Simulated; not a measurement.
## Single-point calculation of LiW₃Se₄S₂

The run: single-point calculation of LiW₃Se₄S₂ (P-6m2, 10 atoms in the cell). Method and program: DFT, PBE, dispersion d3bj, plane waves, PAW, no spin polarisation.

The structure derives from a Materials Project entry. Some settings of this run were made unusual or wrong on purpose.

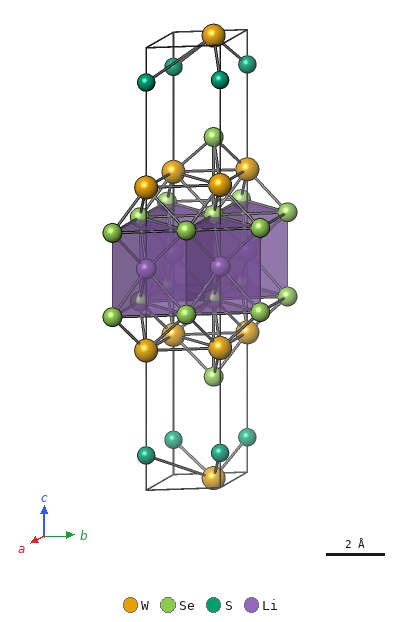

**Figure 1.** The structure as given in the input (polyhedral view of the cell of the calculation, seen slightly off an axis; polyhedra are completed across the faces of the cell).

## Input file
```yaml
crystal:
  lattice:
    - [2.58915399, 0.0, 0.0]
    - [-1.29457699, 2.24227313, 0.0]
    - [0.0, 0.0, 15.73295592]
  atoms:
    - { symbol: W, position: [1.0, 1.0, 0.6842306042] }
    - { symbol: W, position: [1.0, 1.0, 0.3157693958] }
    - { symbol: W, position: [0.3333333333, 0.6666666667, 0.0] }
    - { symbol: Se, position: [0.3333333333, 0.6666666667, 0.595140804] }
    - { symbol: Se, position: [0.3333333333, 0.6666666667, 0.2291285194] }
    - { symbol: Se, position: [0.3333333333, 0.6666666667, 0.7708714806] }
    - { symbol: Se, position: [0.3333333333, 0.6666666667, 0.404859196] }
    - { symbol: S, position: [1.0, 1.0, 0.078636165] }
    - { symbol: S, position: [1.0, 1.0, 0.921363835] }
    - { symbol: Li, position: [0.0, 0.0, 0.5] }
basis:
  ecutwfc: 420
kpoints:
  mp_grid: { grid: [12, 12, 1] }
hamiltonian:
  xc: pbe
  dispersion: d3bj
scf:
  occupations: { method: gaussian, width: 0.1 }
  max_iter: 100
output:
  forces: true
  eigenvalues: true
  stress: true
```

Hardware: 2 threads of Arm Neoverse V1, 24 GiB of memory available, shared host.

Launch command:
```bash
dft run input.yaml --threads 2 --pin off --max-ram 5120MiB --backend cpu --events-out ev --progress --plain --runs-dir out
```

## The program's output
```
Engine: dft, aarch64-unknown-linux-gnu
Pseudopotentials: kind: paw
Pseudopotential: W, paw, valence charge 14, recommended cutoff 420 eV (normal), W.paw
Pseudopotential: Se, paw, valence charge 16, recommended cutoff 420 eV (normal), Se.paw
Pseudopotential: S, paw, valence charge 6, recommended cutoff 420 eV (normal), S.paw
Pseudopotential: Li, paw, valence charge 3, recommended cutoff 420 eV (normal), Li.paw
Functional definition: PBE
  parameter kappa = 0.804
  parameter beta = 0.06672455060314922
  exchange = pbe_x(kappa = kappa, mu = beta*pi^2/3)
  correlation = pbe_c(beta = beta)
Crystal: 10 atoms, lattice volume = 91.339 Å³
Basis set: ecut = 420 eV, 1847 PW (Γ), exchange–correlation on 36×36×216 points (8 copies of the dense FFT grid, shifted against one another)
Bands: 73, of which v1, the nominal top of the filled ones, is band 61 counted from 1 (60 counted from 0)
Symmetry: 12 space group operations
Space group: P-6m2 (ITA 187), of the structure as read, at distance tolerance 4.5e-5 Å
k-points: 19 of 144 (time reversal used)
Non-local potential: W, projectors of the file, l = 0: 3, l = 1: 2, l = 2: 2, l = 3: 1
Non-local potential: Se, projectors of the file, l = 0: 2, l = 1: 2, l = 2: 3, l = 3: 1
Non-local potential: S, projectors of the file, l = 0: 2, l = 1: 2, l = 2: 2
Non-local potential: Li, projectors of the file, l = 0: 3, l = 1: 2, l = 2: 1
PAW form: soft (Blöchl's): semilocal exchange-correlation on the pseudo side does not see the compensation charge
PAW one-centre angular grid: W, 590 points (default); XC on 64 Gauss nodes
PAW one-centre angular grid: Se, 590 points (default); XC on 64 Gauss nodes
PAW one-centre angular grid: S, 110 points (default); XC on 64 Gauss nodes
PAW one-centre angular grid: Li, 110 points (default); XC on 64 Gauss nodes
Initial density: superposition of atomic densities (neutral atoms: chi_scale 0, normalization atom), corrected by the library's trained network
Initial wavefunctions: pseudopotential atomic-orbital guess
Functional: x = pbe(κ = 0.804, μ = 0.2195149727645171), c = pbe(β = 0.06672455060314922)
SCF iter   1: F=—  HF=-54991.541395 eV  |F-HF|=—  |Δ(HF+E_count)|=         —  Δρ=4.98e-2  dr2=4.61e1  ethr=1.77e-3  ⟨swp⟩=8.1  Hψ=6132  notcnv=0  defer=18
preconditioner: auto → Resta (q_TF=auto, 2.859 Å⁻¹)  ε∞=5.7  [insulator: Δε(μ)=0.144 eV  Ē_g=13.325 eV  σ=0.100 eV  W_gap=0.62  n_scr=32 (ndim 8)  ℏωp=28.8 eV  f_vac=0.000  D(μ)=1.71/eV (n_scr^D=8)  ε∞_Penn≈5.7]
SCF iter   2: F=—  HF=-54989.376528 eV  |F-HF|=—  |Δ(HF+E_count)|=    2.16e0  Δρ=2.28e-2  dr2=4.21e0  ethr=1.77e-3  ⟨swp⟩=3.4  Hψ=2026  notcnv=0  defer=100
SCF iter   3: F=—  HF=-54988.997757 eV  |F-HF|=—  |Δ(HF+E_count)|=   3.79e-1  Δρ=7.45e-3  dr2=1.97e-1  ethr=1.77e-3  ⟨swp⟩=3.2  Hψ=1868  notcnv=0  defer=99
SCF iter   4: F=—  HF=-54988.973634 eV  |F-HF|=—  |Δ(HF+E_count)|=   2.41e-2  Δρ=1.90e-3  dr2=9.84e-3  ethr=1.63e-4  ⟨swp⟩=2.5  Hψ=1809  notcnv=0  defer=99
SCF iter   5: F=—  HF=-54988.972853 eV  |F-HF|=—  |Δ(HF+E_count)|=   7.82e-4  Δρ=5.62e-4  dr2=6.12e-4  ethr=8.14e-6  ⟨swp⟩=2.9  Hψ=2564  notcnv=0  defer=98
SCF iter   6: F=—  HF=-54988.972649 eV  |F-HF|=—  |Δ(HF+E_count)|=   2.04e-4  Δρ=2.20e-4  dr2=1.05e-4  ethr=5.06e-7  ⟨swp⟩=2.0  Hψ=2382  notcnv=0  defer=98
SCF iter   7: F=—  HF=-54988.972641 eV  |F-HF|=—  |Δ(HF+E_count)|=   8.04e-6  Δρ=8.93e-5  dr2=8.81e-6  ethr=8.65e-8  ⟨swp⟩=2.0  Hψ=2381  notcnv=0  defer=98
SCF iter   8: F=—  HF=-54988.972552 eV  |F-HF|=—  |Δ(HF+E_count)|=   8.91e-5  Δρ=1.68e-5  dr2=3.17e-7  ethr=7.28e-9  ⟨swp⟩=2.0  Hψ=2417  notcnv=0  defer=98
SCF iter   9: F=-54988.972552 eV  HF=-54988.972552 eV  |F-HF|=3.61e-9  |Δ(HF+E_count)|=   2.32e-8  Δρ=4.11e-6  dr2=1.75e-8  ethr=8.26e-11  ⟨swp⟩=13.9  Hψ=7296  notcnv=0
SCF 1 converged in 9 iterations: F = -54988.972552 eV  dr2 = 1.75e-8
  greatest PAW one-centre occupation: 1.001 electrons in one spin orbital (limit 2), on the Li atom at site 9 (counted from 0), in its partial waves of l = 0
SCF converged after 9 iterations
Free energy (F): -54988.972552 eV
Harris-Foulkes:  -54988.972552 eV  (|F-HF|=3.61e-9)
Internal energy: -54988.961196 eV  (E = F + TS)
E sigma→0 (E₀):  -54988.966874 eV
Entropy (-TS):   -0.011356 eV (-1.136 meV/atom)
Fermi energy:    29.857800 eV
--- Per-component energies (eV) ---
  E_band       = -222.484946
  E_kinetic    = 2382.738435
  E_local      = -13529.641664  (includes V_loc(G=0)·N_el)
  E_nonlocal   = -2332.807859
  E_hartree    = 7107.274393
  E_xc         = -1526.624526
  E_vxc        = -1434.454827  (∫ρ·V_xc dr)
  E_paw        = -34566.180045  (= ΣΔE_a)
  E_vpaw       = 477.140858  (= ΣTr[D̂ρ^β])
  E_aug_tail   = -0.002706  (compensation charges beyond the density's cutoff)
  E_ewald      = -12514.642828
  E_disp       = -9.074397  (pairwise vdW)
  E_smearing   = -0.011356  (= −TS)
  E_closure    = 0.000000  (closes the sum)
  Σ components = -54988.972552   (vs F -54988.972552, Δ=0.00e0)
--- Forces (eV/Å), atoms counted from 1 ---
  atom   1  W     -0.00000000    -0.00000000    -3.19326881
  atom   2  W     -0.00000000    -0.00000000     3.19326881
  atom   3  W      0.00000000     0.00000000     0.00000000
  atom   4  Se     0.00000000     0.00000000   -21.92832799
  atom   5  Se     0.00000000     0.00000000   -27.94834963
  atom   6  Se     0.00000000     0.00000000    27.94834963
  atom   7  Se     0.00000000     0.00000000    21.92832799
  atom   8  S      0.00000000    -0.00000000    26.61890341
  atom   9  S      0.00000000    -0.00000000   -26.61890341
  atom  10  Li    -0.00000000     0.00000000     0.00000000
  max |Σ_I F_I| component: 3.55e-15 eV/Å
--- Stress (GPa, compression-positive) ---
      381.197822      -0.000000       0.000000
       -0.000000     381.197822       0.000000
        0.000000       0.000000     433.116911
  P = ⅓ Tr σ = 398.5042 GPa (3985.042 kbar)
--- Band table (eV; the first three rows and the last of 19) ---
  k-point 0: bands = ["-45.6058", "-45.3677", "-45.3677", "-21.0518", "-21.0518", "-21.0512", "-21.0512", "-21.0077", "-20.9994", "-20.9901", "-20.9901", "-20.9890", "-20.9890", "-20.5725", "-20.5725", "-20.5725", "-20.5725", "-20.4983", "-20.4983", "-20.4868", "-20.4868", "-20.4868", "-20.4868", "-18.4243", "-11.6578", "-11.6555", "-11.6230", "-9.6045", "-9.6045", "-9.1343", "-9.1343", "-9.1343", "-9.1343", "7.1215", "7.2443", "8.0797", "10.5705", "10.7823", "12.9454", "15.5101", "16.8625", "17.1868", "21.3929", "21.3929", "22.6696", "23.1038", "23.1038", "23.1114", "23.1114", "23.3436", "24.4006", "24.5638", "24.5638", "25.3656", "26.2482", "26.2482", "26.2814", "26.2814", "28.9984", "30.2614", "32.1366", "32.1366", "33.5764", "33.5764", "33.9040", "33.9238", "33.9238", "34.1945", "34.1945", "35.0553", "35.3257", "35.5074", "35.5074"]
  k-point 1: bands = ["-45.5848", "-45.3474", "-45.3474", "-21.0546", "-21.0538", "-21.0486", "-21.0479", "-21.0056", "-20.9975", "-20.9921", "-20.9900", "-20.9893", "-20.9881", "-20.5757", "-20.5757", "-20.5691", "-20.5691", "-20.4966", "-20.4966", "-20.4877", "-20.4877", "-20.4861", "-20.4861", "-18.4158", "-11.5963", "-11.5940", "-11.5760", "-9.8480", "-9.6524", "-9.3685", "-9.3685", "-9.1781", "-9.1781", "7.4094", "7.5394", "8.3918", "10.6529", "10.8768", "12.9543", "15.8036", "17.1333", "17.4244", "21.0198", "21.7354", "22.2801", "22.3580", "22.6248", "22.6256", "23.4403", "23.4495", "24.0120", "24.1917", "24.3073", "25.4014", "25.8159", "25.8556", "26.1926", "26.8324", "29.2853", "30.0128", "32.0979", "32.7024", "32.9919", "33.5246", "33.5600", "33.6628", "33.7802", "34.3406", "34.3725", "34.4480", "34.9552", "35.1516", "35.2089"]
  k-point 2: bands = ["-45.5272", "-45.2916", "-45.2916", "-21.0620", "-21.0607", "-21.0416", "-21.0408", "-21.0061", "-20.9994", "-20.9918", "-20.9862", "-20.9850", "-20.9841", "-20.5835", "-20.5835", "-20.5611", "-20.5611", "-20.4985", "-20.4985", "-20.4838", "-20.4838", "-20.4830", "-20.4830", "-18.3926", "-11.4467", "-11.4246", "-11.4230", "-10.4752", "-9.9732", "-9.9732", "-9.7812", "-9.2961", "-9.2961", "8.1981", "8.3494", "9.2074", "10.8760", "11.1387", "12.9198", "16.4841", "17.7525", "17.8993", "20.4109", "20.9247", "21.3019", "21.7284", "21.8103", "22.6043", "22.7141", "23.3615", "24.1284", "24.3930", "24.4166", "24.8633", "24.9117", "25.7094", "25.9148", "26.9425", "28.5635", "28.7682", "31.4214", "32.0654", "32.6430", "32.6690", "32.6853", "33.2783", "33.6292", "33.7283", "33.8455", "34.1867", "35.5697", "35.6322", "36.4251"]
  k-point 18: bands = ["-45.2443", "-45.0183", "-45.0182", "-21.0738", "-21.0687", "-21.0632", "-21.0611", "-20.9895", "-20.9797", "-20.9796", "-20.9774", "-20.9728", "-20.9657", "-20.5732", "-20.5732", "-20.5704", "-20.5703", "-20.4877", "-20.4877", "-20.4766", "-20.4766", "-20.4642", "-20.4642", "-18.2828", "-12.0391", "-11.5063", "-11.4818", "-11.4818", "-10.9366", "-10.9365", "-10.7814", "-10.5483", "-10.5473", "12.3512", "12.5639", "12.5901", "14.6608", "14.6851", "14.9405", "16.1427", "16.3252", "16.5652", "18.1721", "18.3057", "18.8449", "19.4421", "19.9089", "20.3805", "20.9238", "21.3624", "21.8112", "22.0641", "23.5220", "23.7606", "24.1715", "25.3446", "25.8274", "26.0204", "26.5357", "26.6656", "28.9593", "29.3519", "30.1060", "31.4329", "31.4963", "32.4985", "32.9622", "34.1975", "34.5607", "35.3297", "35.8814", "37.0675", "37.5490"]
```

## Outcome

| quantity | value |
| --- | --- |
| outcome | converged |
| space group (tolerance 0.01 Å) | P-6m2 (187) |
| electrons treated | 121 |
| free energy | −54988.9726 eV |
| Fermi energy | 29.858 eV |
| gap on the k-point mesh | none (metallic) |
| pressure | 398.50 GPa |
| largest force (length of the vector) | 27.948 eV/Å |
| wall time | 8.8 s (CPU time 17 s) |
| peak memory | 0.42 GiB |

The input was spoiled on purpose: a lattice far too small (`crystal.lattice`). The atoms are squeezed together and the pressure is enormous. The run converged all the same; its numbers are those of the faulty input and shouldn't be used.
